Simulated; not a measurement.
# B_i (4-fold void) (+1) in a 80-atom cell of MgB2C2 (Pnnm), part 2 of 3

One charge state (+1) of a self-interstitial in MgB2C2 (Pnnm), run in a cell of 80 host atoms with 1 B put in.

Plane-wave PAW DFT, LDA; relaxation and single points of a defect supercell at fixed charge in a uniform background.

So far: The structure; Geometry, LDA.

### Step 2. Geometry, LDA (continued)

Level of this step: plane-wave PAW DFT, LDA; relaxation of all atoms of a defect supercell at fixed charge in a uniform background.

Relaxation path:

```csv
step,energy less that of the first step (eV),largest force component (eV/Å)
1,0.0000,4.2322
2,-4.8577,1.9868
3,-6.6092,0.8390
4,-6.8409,1.3176
5,-7.1138,0.4860
6,-7.2136,1.4546
7,-7.5086,1.0782
8,-7.6796,0.6703
9,-7.8104,0.6711
10,-7.8451,0.6700
11,-7.9245,0.4034
12,-7.9215,0.7542
13,-7.9806,0.2045
14,-8.0265,0.2140
15,-8.0408,0.4208
16,-8.0187,0.3982
17,-8.0724,0.1651
18,-8.0724,0.1350
19,-8.0775,0.0368
20,-8.0779,0.0157
```

Relaxation steps 12, 16, 18 were tried and not accepted.

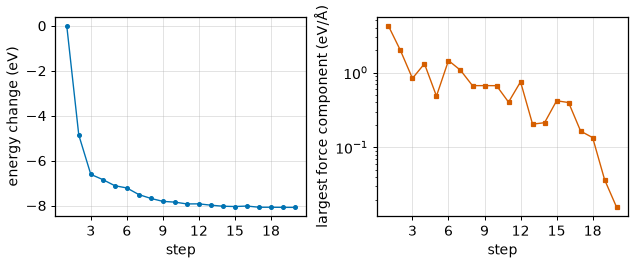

Energy and largest force along the relaxation.

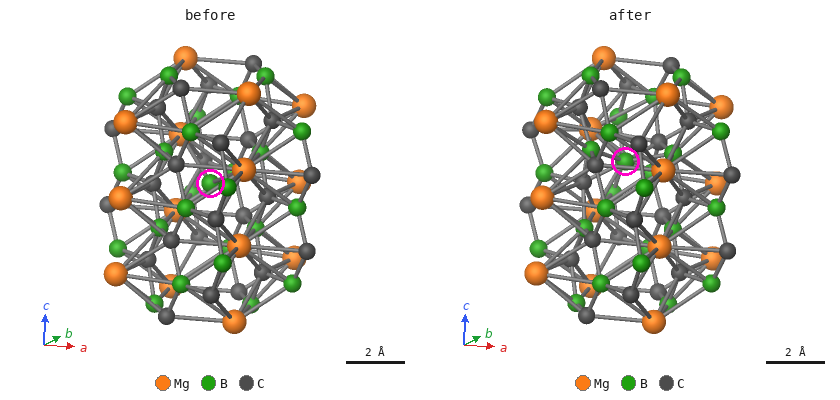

Before and after: the atoms that start within 5 Å of the centre. B81, which moves most, is ringed if it is among them.

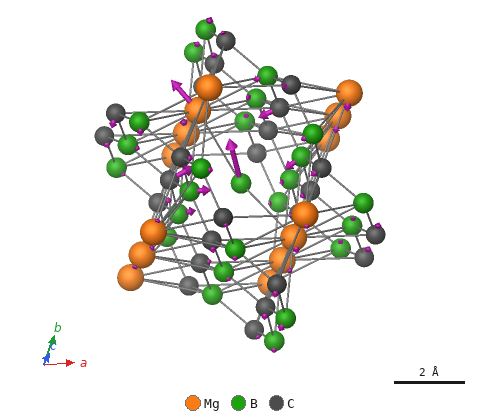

Displacements in the relaxation from the typed sites near the centre, exaggerated, the mean shift taken out; the longest in the cell stands for 0.90 Å.

The atoms that moved most (Å, from the sites as typed, ahead of the random displacement, the mean shift of all atoms taken out):

| atom | dx | dy | dz | length |
| --- | --- | --- | --- | --- |
| B81 | -0.655 | 0.159 | 0.590 | 0.896 |
| Mg63 | -0.588 | -0.049 | 0.030 | 0.591 |
| C56 | 0.051 | 0.414 | 0.036 | 0.419 |
| C79 | -0.065 | -0.301 | -0.070 | 0.316 |
| B71 | 0.155 | 0.205 | 0.097 | 0.275 |
| B69 | 0.003 | -0.254 | -0.020 | 0.255 |
| B51 | 0.076 | 0.185 | -0.016 | 0.201 |
| Mg62 | 0.116 | -0.114 | 0.004 | 0.162 |

The largest force component ends at 0.0157 eV/Å, within the tolerance of 0.02 eV/Å. The energy fell by 8.08 eV, counted from the randomly displaced start.

Neighbours of B81 at the end:

```csv
atom,distance (Å)
C79,1.635
C56,1.639
B71,1.720
B69,1.768
B47,2.263
Mg63,2.306
C54,2.508
C76,2.618
```

Among the atoms that came to bonding distance: B69–B81 1.77 Å (from 2.04); B71–B81 1.72 Å (from 2.04); C79–B81 1.63 Å (from 2.48).

### Step 3. Levels and charges at this geometry

This run also reports how far each state near the gap is spread.

qp1.point/input.yaml

```yaml
crystal:
  checkpoint: "../qp1.relax.run"
  host: checkpoint
total_charge: 1
basis:
  ecutwfc: 420
  xc_grid: 2
hamiltonian:
  xc: lda
kpoints:
  mp_grid: { grid: [1, 1, 1], shift: [0.25, 0.25, 0.25] }
scf:
  occupations: { method: fixed }
  max_iter: 80
output:
  forces: true
  eigenvalues: true
  charged_corrections:
    epsilon: [10.44, 6.47, 9.4]
    static_epsilon: [15.65, 10.18, 13.2]
    defect_position: [0.25, 0.75, 0.647256]
  eigenstates: { localisation: true }
  populations: true
  band_densities: [{ bands: [v1, v1] }, { bands: [c1, c1] }]
  write_density: true
  write_potential: true
  volumetric_format: npy
  elf: true
checkpoint:
  write: "../qp1.point.run"
  compress: false
  write_wavefunctions: false
  write_every: 100000
```

Run with:

```sh
> dft run input.yaml --threads 4 --pin off --max-ram 6594MiB --backend cpu --events-out ev --progress --plain --runs-dir out
```

Numbers of over 12 decimals in the logs are rounded to 6 here.

Output:

```text
[...]
crystal.checkpoint: the structure is that of <dir>, a `relax` run, at its step 20: its result, under lda at a charge of 1 e; 81 atoms read, 0 with a starting moment; no density is read with it (checkpoint.read); crystal.structure_sha256 for this input is
[...]
Crystal: 81 atoms, lattice volume = 711.194 Å³
Basis set: ecut = 420 eV, 13849 PW (Γ), exchange–correlation on 120×120×150 points (8 copies of the dense FFT grid, shifted against one another)
Bands: 274, of which v1, the nominal top of the filled ones, is band 193 counted from 1 (192 counted from 0)
Symmetry: 1 space group operations
[...]
k-points: 1
[...]
SCF iter   1: F=—  HF=-43162.944056 eV  |F-HF|=—  |Δ(HF+E_count)|=         —  Δρ=9.33e-3  dr2=6.34e-1  ethr=1.77e-3  ⟨swp⟩=5.0  Hψ=926  notcnv=0  defer=75
[...]
SCF iter   8: F=-43162.718619 eV  HF=-43162.718619 eV  |F-HF|=2.67e-8  |Δ(HF+E_count)|=   7.42e-9  Δρ=2.37e-6  dr2=5.73e-8  ethr=2.59e-11  ⟨swp⟩=21.0  Hψ=2625  notcnv=0
SCF 1 converged in 8 iterations: F = -43162.718619 eV  dr2 = 5.73e-8
[...]
SCF converged after 8 iterations
Free energy (F): -43162.718619 eV
[...]
Internal energy: -43162.718619 eV  (E = F + TS)
E sigma→0 (E₀):  -43162.718619 eV
Fermi energy:    8.465709 eV
[...]
--- Forces (eV/Å), atoms counted from 1 ---
  atom   1  Mg    -0.00095879     0.00138120     0.00214651
  atom   2  Mg     0.00401658    -0.00072668     0.00053250
  [... 44 atoms left out ...]
  atom  47  B      0.01000615    -0.00740543     0.00637815
  [... 1 atom left out ...]
  atom  49  B      0.00774835     0.00437084     0.00251839
  [... 1 atom left out ...]
  atom  51  B     -0.00476590    -0.00580349     0.00027160
  [... 2 atoms left out ...]
  atom  54  C     -0.00629491    -0.00281829    -0.00012546
  [... 1 atom left out ...]
  atom  56  C     -0.00463543     0.00598600    -0.00732244
  [... 12 atoms left out ...]
  atom  69  B     -0.00069910    -0.00301483    -0.00528017
  [... 1 atom left out ...]
  atom  71  B      0.00374909     0.01012958    -0.01575691
  [... 5 atoms left out ...]
  atom  77  C     -0.00829260     0.00804715     0.00342428
  [... 1 atom left out ...]
  atom  79  C      0.00831943     0.00606666    -0.01137735
  [... 1 atom left out ...]
  atom  81  B      0.00507101    -0.01427632    -0.00191434
  max |Σ_I F_I| component: 1.17e-5 eV/Å
[...]
F Makov-Payne    = n/a  (the rows are of the electrons' constant alone; dft place-levels tells what screens the charge)
[...]
--- Band table (eV) ---
[...]
--- Löwdin populations: 81 sites ---
  site symbol       q [e]
     0     Mg      8.3028
     1     Mg      8.3045
  [... 44 atoms left out ...]
    46      B      3.0769
  [... 1 atom left out ...]
    48      B      3.1262
  [... 1 atom left out ...]
    50      B      3.0668
  [... 2 atoms left out ...]
    53      C      4.6127
  [... 1 atom left out ...]
    55      C      4.5065
  [... 12 atoms left out ...]
    68      B      3.2025
  [... 1 atom left out ...]
    70      B      3.0947
  [... 5 atoms left out ...]
    76      C      4.6470
  [... 1 atom left out ...]
    78      C      4.4378
  [... 1 atom left out ...]
    80      B      2.9231
  spilling = 0.005039 (of n_electrons = 386.000000)
--- Band densities, each state counted as filled ---
  window                                       electrons  max residual (eV)  cut levels
  bands: [v1, v1]                               2.000000             2.4e-9           0
  bands: [c1, c1]                               2.000000             2.5e-4           0
```

Elapsed: 18 s, on 4 threads of Arm Neoverse V1, shared host; peak memory 1.3 GiB.

Reading the cycles: dr2 is the Hartree energy of the density residual (eV), the measure of convergence; HF is the Harris–Foulkes estimate of the energy, which meets the free energy F at convergence.

From eigenstates.tsv, first k-point; energies on the run's zero. The participation number counts the atoms that a state is spread over, of 81; bands count from 0.

```
spin  band  energy (eV)  occupation  participation  largest share on  share
both   187        7.564        2.00           35.4               C36   0.08
both   188        7.618        2.00           37.4               C17   0.07
both   189        7.748        2.00           60.3               C37   0.03
both   190        7.843        2.00           56.3               C20   0.03
both   191        8.106        2.00           55.5               C20   0.03
both   192        8.466        2.00           33.4               B81   0.10
both   193        9.346        0.00           21.6               B81   0.17
both   194        9.742        0.00           48.7               B46   0.05
both   195        9.956        0.00           49.1               B29   0.05
both   196       10.004        0.00           47.4               B51   0.06
both   197       10.252        0.00           46.2               B32   0.06
```

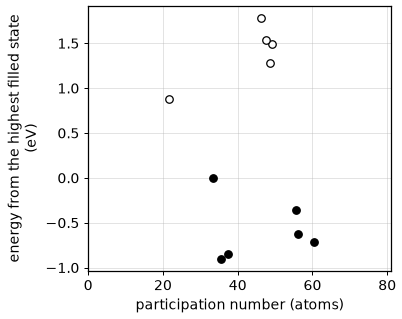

States next to the filling edge at the first k-point: energy against spread. Filled marks are occupied, open marks empty.

Under LDA at one point at (¼, ¼, ¼), the highest filled state is spread over 33 of 81 atoms, and the lowest empty one, 0.88 eV above it, is spread over 22 of 81 atoms.

Valence electrons by atom (Löwdin), nearest atoms first, with the excess over far atoms of the same element, which can also hold differences between inequivalent host sites (the log counts sites from 0):

```
atom  distance from the centre (Å)  electrons  excess
 B81                          0.89      2.923  -0.224
 C56                          1.70      4.506  -0.128
 B69                          1.84      3.202   0.055
 B71                          1.90      3.095  -0.052
 C54                          1.99      4.613  -0.022
 B51                          2.21      3.067  -0.080
 C79                          2.25      4.438  -0.196
 B49                          2.34      3.126  -0.021
```

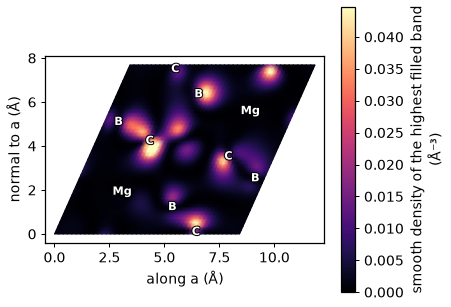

Smooth density of the highest filled band in the ab plane at fractional z = 0.647, through the centre, with atoms of Mg and B and C within 0.45 Å of it.

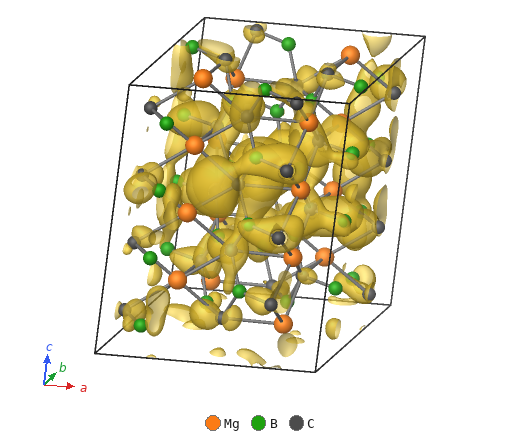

Surface of smooth density of the highest filled band = 0.0044 Å⁻³, which holds about 70 % of the integral of its size.

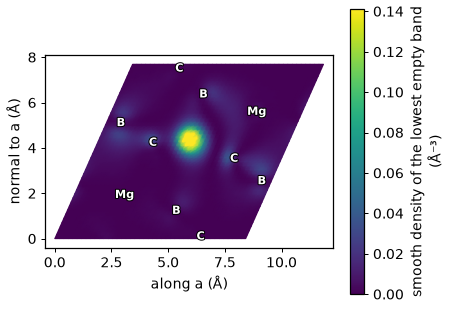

Smooth density of the lowest empty band in the ab plane at fractional z = 0.647, through the centre, with atoms of Mg and B and C within 0.45 Å of it.

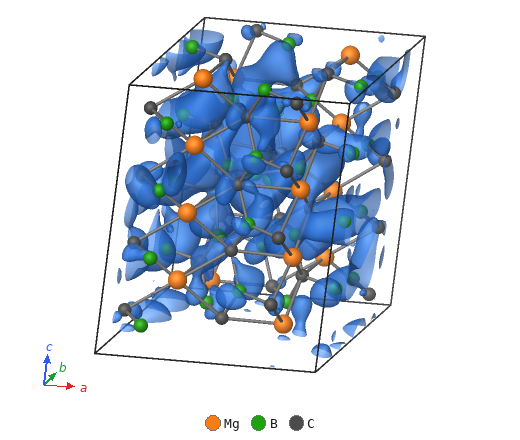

Surface of smooth density of the lowest empty band = 0.0039 Å⁻³, which holds about 70 % of the integral of its size.

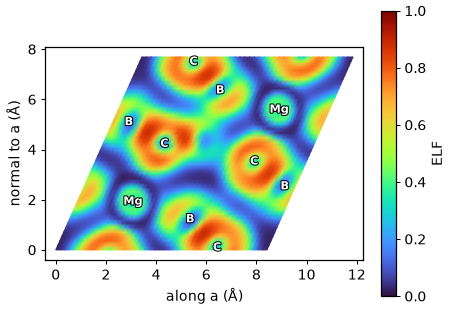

ELF in the ab plane at fractional z = 0.647, through the centre, with atoms of Mg and B and C within 0.45 Å of it. It is the smooth field of the valence electrons, not physical close to the nuclei.

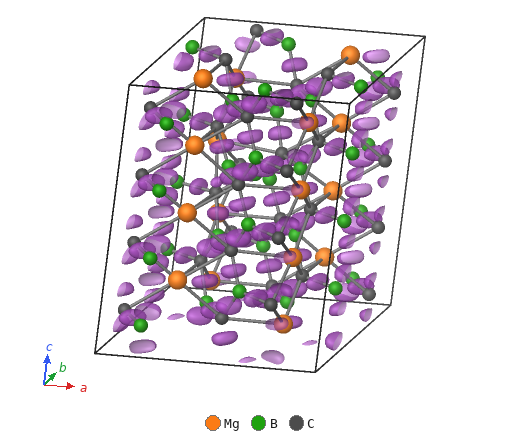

Surface of ELF = 0.85.

### Step 4. A twin run

The first relaxation is repeated from another random start, with a change in its input.

qp1.try0/input.yaml

```yaml
crystal:
  lattice:
    - [4.58395364, 7.06414118, 0.0]
    - [-4.58395364, 7.06414118, 0.0]
    - [0.0, 0.0, 2.74535537]
  atoms:
    - { symbol: Mg, position: [0.0, 0.5, 0.5] }
    - { symbol: Mg, position: [0.5, 0.0, 0.5] }
    - { symbol: Mg, position: [0.0, 0.0, 0.0] }
    - { symbol: Mg, position: [0.5, 0.5, 0.0] }
    - { symbol: B, position: [0.30708737, 0.42206067, 0.5] }
    - { symbol: B, position: [0.80708737, 0.92206067, 0.5] }
    - { symbol: B, position: [0.19291263, 0.07793933, 0.5] }
    - { symbol: B, position: [0.69291263, 0.57793933, 0.5] }
    - { symbol: B, position: [0.42206067, 0.80708737, 0.0] }
    - { symbol: B, position: [0.92206067, 0.30708737, 0.0] }
    - { symbol: B, position: [0.07793933, 0.69291263, 0.0] }
    - { symbol: B, position: [0.57793933, 0.19291263, 0.0] }
    - { symbol: C, position: [0.00200226, 0.21848368, 0.5] }
    - { symbol: C, position: [0.50200226, 0.71848368, 0.5] }
    - { symbol: C, position: [0.49799774, 0.28151632, 0.5] }
    - { symbol: C, position: [0.99799774, 0.78151632, 0.5] }
    - { symbol: C, position: [0.21848368, 0.50200226, 0.0] }
    - { symbol: C, position: [0.71848368, 0.00200226, 0.0] }
    - { symbol: C, position: [0.28151632, 0.99799774, 0.0] }
    - { symbol: C, position: [0.78151632, 0.49799774, 0.0] }
  supercell: [1, 1, 4]
  defects: [{ interstitial: { symbol: B, position: [0.25, 0.75, 0.647256] } }]
total_charge: 1
basis:
  ecutwfc: 420
  xc_grid: 2
hamiltonian:
  xc: lda
kpoints:
  mp_grid: { grid: [1, 1, 1], shift: [0.25, 0.25, 0.25] }
scf:
  occupations: { method: fermi_dirac, width: 0.3 }
  max_iter: 80
output:
  forces: true
  charged_corrections:
    epsilon: [10.44, 6.47, 9.4]
    static_epsilon: [15.65, 10.18, 13.2]
    defect_position: [0.25, 0.75, 0.647256]
relax:
  f_tol: 0.02
  max_steps: 40
  random_displacement: { amplitude: 0.08, seed: 6205 }
```

Output:

```text
[...]
band count auto-derived: 292 (N_el = 386.0; filled up to band 193; 274 by the electrons, moments and atoms)
[...]
Crystal: 81 atoms, lattice volume = 711.194 Å³
Basis set: ecut = 420 eV, 13849 PW (Γ), exchange–correlation on 120×120×150 points (8 copies of the dense FFT grid, shifted against one another)
Bands: 292, of which v1, the nominal top of the filled ones, is band 193 counted from 1 (192 counted from 0)
Symmetry: 1 space group operations
k-points: 1
[...]
SCF iter   1: F=—  HF=-43155.819919 eV  |F-HF|=—  |Δ(HF+E_count)|=         —  Δρ=8.36e-3  dr2=5.30e-1  ethr=1.77e-3  ⟨swp⟩=7.0  Hψ=1346  notcnv=0  defer=3
[...]
SCF iter   7: F=-43155.639931 eV  HF=-43155.639934 eV  |F-HF|=3.05e-6  |Δ(HF+E_count)|=   8.46e-6  Δρ=1.37e-5  dr2=4.26e-6  ethr=2.59e-9  ⟨swp⟩=4.0  Hψ=708  notcnv=0
SCF 1 converged in 7 iterations: F = -43155.639931 eV  dr2 = 4.26e-6
[...]
relax step   1: F+E_penalty+E_count = -43155.63993083 eV  Δ(F+E_penalty+E_count) = +0.000e0 eV  max|allowed force component| = 5.378e0 eV/Å  Δτ_max = 0.0000 Å  (7 SCF iters, dr2 threshold 1.00e-5 eV, accepted)
[...]
relax step   2: F+E_penalty+E_count = -43160.31161774 eV  Δ(F+E_penalty+E_count) = -4.672e0 eV  max|allowed force component| = 2.302e0 eV/Å  Δτ_max = 0.1166 Å  (7 SCF iters, dr2 threshold 1.00e-4 eV, accepted)
[...]
atom  54  C     -0.00340607     0.00543818     0.00026809
  [... 1 atom left out ...]
  atom  56  C      0.00339946    -0.00682990    -0.00365229
  [... 7 atoms left out ...]
  atom  64  Mg    -0.00570456     0.00258974    -0.00255637
  [... 4 atoms left out ...]
  atom  69  B     -0.00011378    -0.00151926    -0.00399908
  [... 1 atom left out ...]
  atom  71  B     -0.00485441     0.00617433    -0.00659371
  [... 5 atoms left out ...]
  atom  77  C     -0.00148193     0.00047394    -0.01224797
  [... 1 atom left out ...]
  atom  79  C      0.00580317     0.00042952    -0.00202612
  [... 1 atom left out ...]
  atom  81  B      0.00277517     0.00040761     0.00989403
  max |Σ_I F_I| component: 8.90e-6 eV/Å
[...]
--- Band table (eV) ---
[...]
--- Relaxed structure (9 steps of the walk, 8 accepted, 0 SCFs on fresh bases) ---
  F+E_penalty+E_count = -43162.87260266 eV   max|allowed force component| = 1.225e-2 eV/Å
  atoms:
    - { symbol: Mg, position: [-0.001150, 0.503534, 0.124152] }
    - { symbol: Mg, position: [0.503339, -0.003106, 0.124038] }
    [... 46 atoms left out ...]
    - { symbol: B, position: [0.402830, 0.814934, 0.494015] }
    [... 1 atom left out ...]
    - { symbol: B, position: [0.099480, 0.686433, 0.494041] }
    [... 2 atoms left out ...]
    - { symbol: C, position: [0.452831, 0.714101, 0.621445] }
    [... 1 atom left out ...]
    - { symbol: C, position: [1.049257, 0.788106, 0.621310] }
    [... 7 atoms left out ...]
    - { symbol: Mg, position: [0.504889, 0.484030, 0.753658] }
    [... 4 atoms left out ...]
    - { symbol: B, position: [0.387481, 0.810861, 0.756564] }
    [... 1 atom left out ...]
    - { symbol: B, position: [0.116120, 0.689598, 0.756446] }
    [... 5 atoms left out ...]
    - { symbol: C, position: [0.224658, 0.483898, 0.749934] }
    [... 1 atom left out ...]
    - { symbol: C, position: [0.276707, 1.015700, 0.749543] }
    [... 1 atom left out ...]
    - { symbol: B, position: [0.249769, 0.753429, 0.663283] }
[key lines of the parts left out:]
SCF converged after 6 iterations
Free energy (F): -43162.872603 eV
Fermi energy:    8.974045 eV
```

Wall time 1.8 min (4 threads); peak memory 1.3 GiB; 6.7 min of CPU time.

The run converged with other settings, drawn as a test and not checked for convergence; the results below rest on the first set.

What was changed: wide smearing.

Its energy stands 0.154 eV below that of the sound run, in free energy, which holds the smearing's entropy term.

[end of part 2 of 3]

[Logs are printed without paths, hosts, clocks, repeated set-up lines and the standing remarks that a program may print on its own settings, such as how far it seeks lower states.]

[Hosts, paths, dates, database ids (printed as entryN), source tags and the programs' standing remarks are cut or masked in the printed files.]

[A defect's name tells the site on which it was built; relaxed atoms can leave that site.]

[For some hosts the program warned that the k-mesh of the response run may be too coarse for force constants and the static dielectric constant; such warnings are not shown here.]
